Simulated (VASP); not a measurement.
# Electronic density of states of SiC

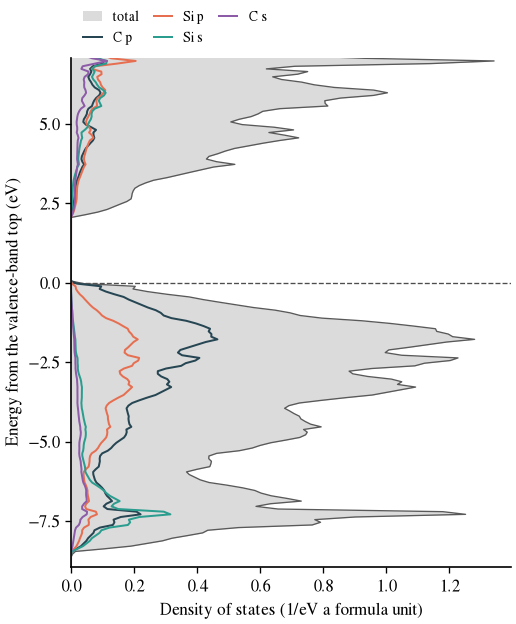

SiC (space group P6₃mc, No. 186); a = 3.073 Å and c = 15.076 Å. Calculated in VASP with the PBE-D3(BJ) functional (11 × 11 × 2 k-points). The cell was relaxed with PBE-D3(BJ). Zero is the top of the valence band.

On the mesh of the run the filled and the empty states are 2.08 eV apart. A run along a band path gives 2.02 eV. The filled states reach without a break from zero down to about −8.5 eV and hold 6 electrons a formula unit. The run's other 2 electrons a formula unit lie deeper. PBE as a rule gives too small a gap, so the measured one is probably larger. What lies between the atoms' spheres is in the total alone.

Measured cost: 19 s on 8 MPI ranks of Intel Xeon Platinum 8488C (Sapphire Rapids), shared host (VASP, SCF and DOS, PBE+D3(BJ), SiC, 12 atoms, k-mesh 11×11×2, cutoff 520 eV).
